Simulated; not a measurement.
**Band gap of InSe (layers cut from the bulk crystal) from density functionals to GW**

Aim: the gap of InSe (layers cut from the bulk crystal) at several levels of theory on one structure, with the time that each takes.

Method: density functionals, hybrids and G0W0, plane waves, PAW.

## (1) Set-up

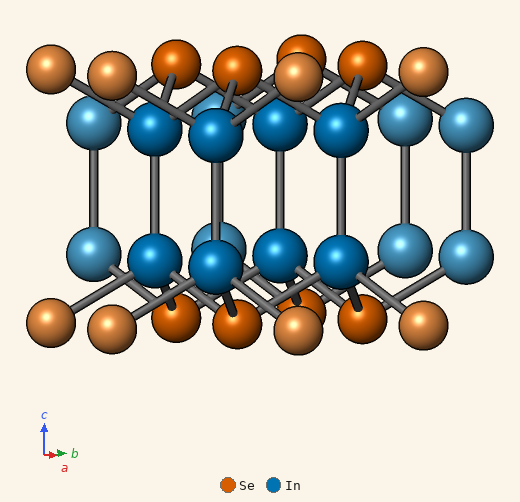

The starting structure, seen from the side, with the c axis up (selenium orange, indium blue). 2×2×1 cells are drawn. Some periodic images of atoms are drawn too.

The cell holds 4 atoms: 2 Se and 2 In. Cell: a = 4.028 Å, b = 4.028 Å, c = 34.000 Å, α = 90.0°, β = 90.0°, γ = 120.0°. It derives from InSe. Vacuum lies along c.

The structure was relaxed with PBE-D3(BJ). At the settings of the band run the largest force is still 0.07 eV/Å. The runs that relaxed it are not among those shown. The default PAW set here is soft_1. Its files were made with PBE. The Coulomb interaction is cut off across the vacuum.

## (2) PBE on the 6×6×1 mesh

Levels along a band path, at the cheap level, show where the edges lie and whether the meshes to come will hold them.

This step: DFT, PBE, plane waves, PAW.

input.yaml reads:

```yaml
crystal:
  lattice:
    - [4.0283038166, 0.0, 0.0]
    - [-2.0141519083, 3.4886134394, 0.0]
    - [0.0, 0.0, 34.0]
  atoms:
    - { symbol: Se, position: [0.3333333333, 0.6666666667, 0.4208363843] }
    - { symbol: In, position: [0.6666666667, 0.3333333333, 0.4589065086] }
    - { symbol: In, position: [0.6666666667, 0.3333333333, 0.5410934914] }
    - { symbol: Se, position: [0.3333333333, 0.6666666667, 0.5791636157] }
  periodic: [true, true, false]
kpoints:
  mp_grid: { grid: [6, 6, 1] }
  band_path:
    path:
      - [0, 0, 0]
      - [0.5, 0, 0]
      - [0.3333333333333, 0.3333333333333, 0]
      - [0, 0, 0]
    npoints: 10
hamiltonian:
  xc: pbe
  pseudopotentials: { kind: paw, paw: { folder: "./paw" } }
scf:
  occupations: { method: fermi_dirac, width: 0.02 }
  n_extra_bands: 5
output:
  eigenvalues: true
  forces: true
  stress: true
  write_density: true
  write_potential: true
  elf: true
  volumetric_format: npy
```

The run is started by

```console
dft run input.yaml --threads 3 --pin off --max-ram 92160MiB --backend cuda --events-out ev --progress --plain --runs-dir out --devices 1 --max-vram 13GiB
```

Numbers of over 12 decimals in the logs are rounded to 6 here.

What it wrote:

```text
scf.n_extra_bands = 5 over 29 filled bands (N_el = 58.0): the run solves 34 bands
GPUs: using 1 of 1 available (devices: 1).
Engine: dft, x86_64-unknown-linux-gnu
Pseudopotentials: kind: paw
Pseudopotential: Se, paw, valence charge 16, recommended cutoff 420 eV (normal), <dir>
Pseudopotential: In, paw, valence charge 13, recommended cutoff 420 eV (normal), <dir>
Functional definition: PBE
  parameter kappa = 0.804
  parameter beta = 0.066725
  exchange = pbe_x(kappa = kappa, mu = beta*pi^2/3)
  correlation = pbe_c(beta = beta)
device memory: the entry about to start is reckoned to put 6.1 GiB on a device that reports 71.3 GiB free (of which the cap on the GPU budget leaves the run 13.0 GiB)
GPU FFT provider: cuFFT
GPU libraries: cuBLAS 13.8.2, cuFFT 12.4.0, cuSOLVER 12.3.4
Crystal: 4 atoms, lattice volume = 477.809 Å³
Basis set: ecut = 420 eV, 9353 PW (Γ), exchange–correlation on 54×54×480 points (8 copies of the dense FFT grid, shifted against one another)
Bands: 34, of which v1, the nominal top of the filled ones, is band 29 counted from 1 (28 counted from 0)
Symmetry: 12 space group operations
Space group: P-6m2 (ITA 187), of the structure as read, at distance tolerance 7.8e-5 Å
k-points: 7 of 36 (time reversal used)
Non-local potential: Se, projectors of the file, l = 0: 2, l = 1: 2, l = 2: 3, l = 3: 1
Non-local potential: In, projectors of the file, l = 0: 2, l = 1: 2, l = 2: 2, l = 3: 1
PAW form: soft (Blöchl's): semilocal exchange-correlation on the pseudo side does not see the compensation charge
PAW one-centre angular grid: Se, 590 points (default); XC on 64 Gauss nodes
PAW one-centre angular grid: In, 590 points (default); XC on 64 Gauss nodes
Initial density: superposition of atomic densities (neutral atoms: chi_scale 0, normalization atom)
Initial wavefunctions: pseudopotential atomic-orbital guess
GPU buffer pool allocated for 174960 grid points (all kernels)
GPU transforms: local potential and band sums: pruned to the plane-wave sphere, on 27×27×225
Functional: x = pbe(κ = 0.804, μ = 0.219515), c = pbe(β = 0.066725)
SCF iter   1: F=—  HF=-22136.544026 eV  |F-HF|=—  |Δ(HF+E_count)|=         —  Δρ=1.46e-2  dr2=1.98e0  ethr=3.10e-3  ⟨swp⟩=14.0  Hψ=1354  notcnv=0
preconditioner: auto → Resta (q_TF=auto, 1.920 Å⁻¹)  ε∞=1.6  [insulator: Δε(μ)=1.709 eV  Ē_g=13.159 eV  σ=0.020 eV  W_gap=1.00  n_scr=62 (ndim 8)  ℏωp=10.5 eV  f_vac=0.731  D(μ)=0.00/eV (n_scr^D=0)  ε∞_Penn≈1.6  vacuum switching on, ρ_ref=1.3e-2 e/Å³]
SCF iter   2: F=—  HF=-22136.170961 eV  |F-HF|=—  |Δ(HF+E_count)|=   3.73e-1  Δρ=7.56e-3  dr2=6.86e-1  ethr=3.10e-3  ⟨swp⟩=4.3  Hψ=481  notcnv=0  defer=7
SCF iter   3: F=—  HF=-22136.087351 eV  |F-HF|=—  |Δ(HF+E_count)|=   8.36e-2  Δρ=4.43e-3  dr2=1.41e-1  ethr=1.18e-3  ⟨swp⟩=3.9  Hψ=419  notcnv=0  defer=7
SCF iter   4: F=—  HF=-22136.078490 eV  |F-HF|=—  |Δ(HF+E_count)|=   8.86e-3  Δρ=1.98e-3  dr2=2.42e-2  ethr=2.42e-4  ⟨swp⟩=2.7  Hψ=358  notcnv=0  defer=7
SCF iter   5: F=—  HF=-22136.076748 eV  |F-HF|=—  |Δ(HF+E_count)|=   1.74e-3  Δρ=4.40e-4  dr2=9.98e-4  ethr=4.17e-5  ⟨swp⟩=3.1  Hψ=427  notcnv=0  defer=7
SCF iter   6: F=—  HF=-22136.077020 eV  |F-HF|=—  |Δ(HF+E_count)|=   2.71e-4  Δρ=1.20e-4  dr2=4.88e-5  ethr=1.72e-6  ⟨swp⟩=3.3  Hψ=547  notcnv=0  defer=7
SCF iter   7: F=—  HF=-22136.077184 eV  |F-HF|=—  |Δ(HF+E_count)|=   1.65e-4  Δρ=3.77e-5  dr2=4.34e-6  ethr=8.42e-8  ⟨swp⟩=3.0  Hψ=426  notcnv=0  defer=6
SCF iter   8: F=—  HF=-22136.077202 eV  |F-HF|=—  |Δ(HF+E_count)|=   1.73e-5  Δρ=7.30e-6  dr2=2.55e-7  ethr=7.49e-9  ⟨swp⟩=2.9  Hψ=471  notcnv=0  defer=6
SCF iter   9: F=-22136.077201 eV  HF=-22136.077201 eV  |F-HF|=5.05e-8  |Δ(HF+E_count)|=   5.39e-7  Δρ=3.85e-6  dr2=3.89e-8  ethr=1.72e-10  ⟨swp⟩=21.7  Hψ=2831  notcnv=0
SCF 1 converged in 9 iterations: F = -22136.077201 eV  dr2 = 3.89e-8
[...]
device memory: the entry about to start is reckoned to put 4.1 GiB on a device that reports 74.7 GiB free (of which the cap on the GPU budget leaves the run 13.0 GiB)
NSCF: frozen V_eff on 31 k-points
WARN: The output density's exchange-correlation potential varies sharply where the density is thin. Do not read a vacuum level from v_tot or v_xc, or from such a field of the output density. On a cell that repeats whose density bears no net charge and no dipole along the vacuum's axis use v_es (v_loc + v_h of the components); under efield.dipole_correction with no amplitude use v_es + v_field, which holds any externa [...]
SCF converged after 9 iterations
Free energy (F): -22136.077201 eV
Harris-Foulkes:  -22136.077201 eV  (|F-HF|=5.05e-8)
Internal energy: -22136.077201 eV  (E = F + TS)
E sigma→0 (E₀):  -22136.077201 eV
Fermi energy:    -5.159811 eV
--- Per-component energies (eV) ---
  E_band       = -1634.489258
  E_kinetic    = 657.163690
  E_local      = -136197.251349  (includes V_loc(G=0)·N_el)
  E_nonlocal   = -54.369976
  E_hartree    = 67624.886731
  E_xc         = -455.128584
  E_vxc        = -358.158766  (∫ρ·V_xc dr)
  E_paw        = -12679.372982  (= ΣΔE_a)
  E_vpaw       = -931.654538  (= ΣTr[D̂ρ^β])
  E_aug_tail   = -0.000450  (compensation charges beyond the density's cutoff)
  E_ewald      = 58967.995719
  E_smearing   = -0.000000  (= −TS)
  E_closure    = 0.000000  (closes the sum)
  Σ components = -22136.077201   (vs F -22136.077201, Δ=0.00e0)
--- Forces (eV/Å), atoms counted from 1 ---
  atom   1  Se    -0.00000000    -0.00000000    -0.07313143
  atom   2  In     0.00000000     0.00000000    -0.06070126
  atom   3  In     0.00000000     0.00000000     0.06070126
  atom   4  Se    -0.00000000    -0.00000000     0.07313143
  max |Σ_I F_I| component: 3.98e-17 eV/Å
--- 2D stress c σ (N/m, compression-positive) ---
        1.101733      -0.000000       0.000000
       -0.000000       1.101733       0.000000
        0.000000       0.000000       0.000000
  P = ½ c Tr σ = 1.1017 N/m
--- Band table (eV; the first three rows and the last of 7) ---
  k-point 0: bands = [... 25 lower, -6.4382, -6.3646, -6.3646, -6.0586, -4.3656, -3.1482, -0.9146, -0.9146, ... 1 higher]
  k-point 1: bands = [... 25 lower, -7.3831, -6.7433, -6.6354, -5.9900, -3.4513, -2.4829, -1.5791 (-1.5791°), -0.7131, ... 1 higher]
  k-point 2: bands = [... 25 lower, -7.6801, -7.2545, -7.0966, -6.3294, -3.4732, -3.3496, -1.4472, -1.1609, ... 1 higher]
  k-point 6: bands = [... 25 lower, -8.7165, -7.7046, -7.2468, -7.0580, -3.4145, -2.8806, -1.9436, -0.9341, ... 1 higher]
  ° read free of the cell's end (the report's vacuum.weakly_bound_levels)
```

The job ended after 25 s (1 × NVIDIA H100 80GB HBM3 (shared by 6 runs) with 3 threads of AMD EPYC 7R13 (Zen 3), shared host; peak memory 1.1 GiB; 5.5 s of CPU time).

In the SCF lines HF is the Harris–Foulkes energy and dr2 the Hartree energy of the density residual, in eV; the loop may stop once dr2 is under the threshold and the program's other checks hold. Hψ counts applications of the Hamiltonian.

Numbers from this step:

```
filled bands                    : 29
gap                             : 1.622 eV
valence top at                  : k = (0.100, 0.100, 0.000)
conduction bottom at            : Γ
least direct gap                : 1.693 eV
cell height                     : 34 Å
thickness between outer atoms   : 5.383 Å
ionisation potential (top face) : 5.987 eV
electron affinity (top face)    : 4.366 eV
```

The gap is indirect, with the least direct gap 0.07 eV higher.

## (3) PBE+SOC on the 6×6×1 mesh

Spin-orbit coupling can split or shift the edges; a non-collinear run measures by how much.

This step: DFT, PBE with spin-orbit coupling, plane waves, PAW.

Edit input.yaml of step 2 so:

```diff
@@ -22,6 +22,9 @@
   xc: pbe
-  pseudopotentials: { kind: paw, paw: { folder: "./paw" } }
+  pseudopotentials: { kind: paw_fr, paw: { folder: "./paw" } }
 scf:
-  occupations: { method: fermi_dirac, width: 0.02 }
-  n_extra_bands: 5
+  occupations: { method: fixed }
+  n_extra_bands: 10
+magnetization:
+  noncollinear: true
+  spin_orbit: true
 output:
```

What it wrote:

```text
[...]
GPUs: using 1 of 1 available (devices: 1).
[...]
non-collinear run that drives no moment, with spin-orbit: no starting moment large enough to seed its density (crystal.atoms[].spin), no starting occupations that ask for one, no magnetisation constraint and no magnetic field, so the semilocal B_xc is pinned to zero
[...]
GPU FFT provider: cuFFT
GPU libraries: cuBLAS 13.8.2, cuFFT 12.4.0, cuSOLVER 12.3.4
Crystal: 4 atoms, lattice volume = 477.809 Å³
Basis set: ecut = 420 eV, 9353 PW (Γ), exchange–correlation on 54×54×480 points (8 copies of the dense FFT grid, shifted against one another)
Bands: 68, of which v1, the nominal top of the filled ones, is band 58 counted from 1 (57 counted from 0)
Symmetry: 12 space group operations + 12 with time reversal
[...]
k-points: 7 of 36 (time reversal used)
[...]
atom   1  Se     0.00000000    -0.00000000    -0.06979014
  atom   2  In     0.00000000     0.00000000    -0.05511241
  atom   3  In     0.00000000     0.00000000     0.05511241
  atom   4  Se     0.00000000    -0.00000000     0.06979014
  max |Σ_I F_I| component: 3.48e-17 eV/Å
--- 2D stress c σ (N/m, compression-positive) ---
        1.078418      -0.000000       0.000000
        0.000000       1.078418       0.000000
        0.000000       0.000000       0.000000
  P = ½ c Tr σ = 1.0784 N/m
--- Band table (eV; the first three rows and the last of 7) ---
  k-point 0: bands = [... 54 lower, -6.2196, -6.2196, -5.9911, -5.9911, -4.3572, -4.3572, -3.1554, -3.1554, ... 6 higher]
  k-point 1: bands = [... 54 lower, -6.6426, -6.6426, -5.9634, -5.9634, -3.4432, -3.4432, -2.4933, -2.4933, ... 6 higher]
  k-point 2: bands = [... 54 lower, -7.1095, -7.1095, -6.3113, -6.3113, -3.4755, -3.4755, -3.3390, -3.3390, ... 6 higher]
  k-point 6: bands = [... 54 lower, -7.2769, -7.2205, -7.1007, -7.0072, -3.4197, -3.3960, -2.9465, -2.8095, ... 6 higher]
  ° read free of the cell's end (the report's vacuum.weakly_bound_levels)
[key lines of the parts left out:]
SCF converged after 9 iterations
Magnetization: |M| = 0.0000 μB,  M = (+0.0000, +0.0000, +0.0000) μB
Free energy (F): -22140.246282 eV
Fermi energy:    -5.963387 eV
```

Wall time 23 s (1 × NVIDIA H100 80GB HBM3 (shared by 6 runs) with 3 threads); peak memory 1.9 GiB; 15 s of CPU time.

Numbers from this step:

```yaml
filled_bands: 58
gap: 1.599 eV
valence_top_at: k = (0.067, 0.067, 0.000)
conduction_bottom_at: Γ
least_direct_gap: 1.634 eV
cell_height: 34 Å
thickness_between_outer_atoms: 5.383 Å
ionisation_potential_top_face: 5.956 eV
electron_affinity_top_face: 4.357 eV
```

The gap stands −0.02 eV against PBE.

## (4) r2SCAN on the 6×6×1 mesh

The meta-GGA depends on the orbitals through the kinetic-energy density, which usually opens the gap somewhat.

This step: DFT, r2SCAN, plane waves, PAW.

input.yaml, the sections that differ from step 3:

```yaml
kpoints:
  mp_grid: { grid: [6, 6, 1] }
  band_path:
    path:
      - [0.0, 0.0, 0.0]
      - [0.5, 0.0, 0.0]
      - [0.3333333333, 0.3333333333, 0.0]
      - [0.1, 0.1, 0.0]
    npoints: 1
hamiltonian:
  xc: r2scan
  pseudopotentials: { kind: paw, paw: { folder: "./paw" } }
scf:
  occupations: { method: fixed }
  n_extra_bands: 5
# crystal, output: as in step 3
# magnetization: removed
```

What it wrote:

```text
[...]
GPUs: using 1 of 1 available (devices: 1).
[...]
GPU FFT provider: cuFFT
GPU libraries: cuBLAS 13.8.2, cuFFT 12.4.0, cuSOLVER 12.3.4
Crystal: 4 atoms, lattice volume = 477.809 Å³
Basis set: ecut = 500 eV, 12225 PW (Γ), exchange–correlation on 120×120×1000 points (64 copies of the dense FFT grid, shifted against one another)
[...]
k-point 1: bands = [... 25 lower, -7.7339, -7.0967, -6.9858, -6.2946, -3.3631, -2.3821, -1.4372 (-1.4372°), -0.6604, ... 1 higher]
  k-point 2: bands = [... 25 lower, -8.0397, -7.6211, -7.4587, -6.6526, -3.4725, -3.2740, -1.3128, -1.0299, ... 1 higher]
  k-point 6: bands = [... 25 lower, -9.1034, -8.0701, -7.6103, -7.4095, -3.4933, -2.8082, -1.9123, -0.8203, ... 1 higher]
  ° read free of the cell's end (the report's vacuum.weakly_bound_levels)
[key lines of the parts left out:]
SCF converged after 9 iterations
Free energy (F): -22182.694690 eV
Fermi energy:    -6.294572 eV
P = ½ c Tr σ = -0.2974 N/m
```

Wall time 18 s (1 × NVIDIA H100 80GB HBM3 (shared by 6 runs) with 3 threads); peak memory 1.6 GiB; 8.5 s of CPU time.

This step gave:

| Item | Value |
| --- | --- |
| gap | 2.048 eV |
| valence top at | k = (0.100, 0.100, 0.000) |
| conduction bottom at | Γ |
| least direct gap | 2.103 eV |
| ionisation potential (top face) | 6.292 eV |
| electron affinity (top face) | 4.244 eV |

The gap stands +0.43 eV against PBE.

## (5) HSE06 on the 6×6×1 mesh

HSE06 mixes in a quarter of exact exchange at short range. Exchange couples all pairs of k points, which makes a full band path dear, so levels are read on the mesh and at chosen points.

This step: DFT, HSE06, plane waves, PAW.

Edit input.yaml of step 4 so:

```diff
@@ -21,3 +21,3 @@
 hamiltonian:
-  xc: r2scan
+  xc: hse06
   pseudopotentials: { kind: paw, paw: { folder: "./paw" } }
@@ -26,6 +26,5 @@
   n_extra_bands: 5
+  convergence: { dr2_threshold: 1.0e-10 }
 output:
   eigenvalues: true
-  forces: true
-  stress: true
   write_density: true
```

What it wrote:

```text
[...]
GPUs: using 1 of 1 available (devices: 1).
[...]
davidson cushion auto → on  (no smearing: the cushion is to keep the highest requested band from converging to the state above it; pin scf.eigensolver.cushion to override)
[...]
GPU FFT provider: cuFFT
GPU libraries: cuBLAS 13.8.2, cuFFT 12.4.0, cuSOLVER 12.3.4
Crystal: 4 atoms, lattice volume = 477.809 Å³
Basis set: ecut = 420 eV, 9353 PW (Γ)
[...]
k-point 0: bands = [... 25 lower, -7.0678, -6.9881, -6.9881, -6.5944, -4.1353, -2.8791, -0.5704, -0.5704, ... 1 higher]
  k-point 1: bands = [... 25 lower, -8.0868, -7.3978, -7.2836, -6.5402, -3.1789, -2.2316, -1.2632, -0.3802, ... 1 higher]
  k-point 2: bands = [... 25 lower, -8.4329, -7.9555, -7.7900, -6.9045, -3.3525, -3.0583, -1.1850, -0.8725, ... 1 higher]
  k-point 6: bands = [... 25 lower, -9.5527, -8.4731, -7.9831, -7.6704, -3.3625, -2.5403, -1.7414, -0.6398, ... 1 higher]
  the weakly bound empty levels are not read free of the cell's end (exact_exchange)
[key lines of the parts left out:]
Free energy (F): -22147.097382 eV
Fermi energy:    -6.540171 eV
```

Elapsed: 59 s, on 1 × NVIDIA H100 80GB HBM3 (shared by 6 runs) with 3 threads; peak memory 1.8 GiB; 35 s of CPU time.

This step gave:

* gap: 2.402 eV
* valence top at: k = (0.100, 0.100, 0.000)
* conduction bottom at: Γ
* least direct gap: 2.459 eV
* ionisation potential (top face): 6.538 eV
* electron affinity (top face): 4.135 eV

The gap stands +0.78 eV against PBE.

## (6) PBE0 on the 6×6×1 mesh

PBE0 keeps its quarter of exact exchange at all distances, which suits crystals with ε∞ near 4 best.

This step: DFT, PBE0, plane waves, PAW.

Edit input.yaml of step 5 so:

```diff
@@ -21,3 +21,3 @@
 hamiltonian:
-  xc: hse06
+  xc: pbe0
   pseudopotentials: { kind: paw, paw: { folder: "./paw" } }
@@ -26,3 +26,2 @@
   n_extra_bands: 5
-  convergence: { dr2_threshold: 1.0e-10 }
 output:
```

What it wrote:

```text
[...]
GPUs: using 1 of 1 available (devices: 1).
[...]
GPU FFT provider: cuFFT
GPU libraries: cuBLAS 13.8.2, cuFFT 12.4.0, cuSOLVER 12.3.4
Crystal: 4 atoms, lattice volume = 477.809 Å³
Basis set: ecut = 420 eV, 9353 PW (Γ)
Bands: 34, of which v1, the nominal top of the filled ones, is band 29 counted from 1 (28 counted from 0)
Symmetry: 12 space group operations
[...]
k-points: 7 of 36 (time reversal used)
[...]
k-point 0: bands = [... 25 lower, -7.4188, -7.3347, -7.3347, -6.9513, -3.8362, -2.5592, -0.2075, -0.2075, ... 1 higher]
  k-point 1: bands = [... 25 lower, -8.4613, -7.7547, -7.6363, -6.8927, -2.8511, -1.8960, -0.9114, -0.0539, ... 1 higher]
  k-point 2: bands = [... 25 lower, -8.8182, -8.3223, -8.1522, -7.2591, -3.0301, -2.7183, -0.8346, -0.5178, ... 1 higher]
  k-point 6: bands = [... 25 lower, -9.9544, -8.8635, -8.3558, -8.0332, -3.0404, -2.1851, -1.3909, -0.2784, ... 1 higher]
  the weakly bound empty levels are not read free of the cell's end (exact_exchange)
[key lines of the parts left out:]
Free energy (F): -22145.560673 eV
Fermi energy:    -6.892683 eV
```

Wall time 44 s (1 × NVIDIA H100 80GB HBM3 (shared by 6 runs) with 3 threads); peak memory 1.7 GiB.

This step gave:

| Property | Result |
| --- | --- |
| gap | 3.054 eV |
| valence top at | k = (0.100, 0.100, 0.000) |
| conduction bottom at | Γ |
| least direct gap | 3.115 eV |
| ionisation potential (top face) | 6.890 eV |
| electron affinity (top face) | 3.836 eV |

The gap stands +1.43 eV against PBE.

(Continued in part 2 of 2.)

[Paths, hosts, dates, memory and timing lines, banners, echoed tables and standing remarks are left out of the program output.]

[Logs are printed without paths, hosts, clocks, repeated set-up lines and the standing remarks that a program may print on its own settings, such as how far it seeks lower states.]

[Runs of the session that timed out or met a known fault of the program may be left out.]

[Cells called generated may have been cut or substituted from an entry of the Crystallography Open Database or the Materials Project.]

[Hosts, paths, dates, database ids (printed as entryN), source tags and the programs' standing remarks are cut or masked in the printed files.]
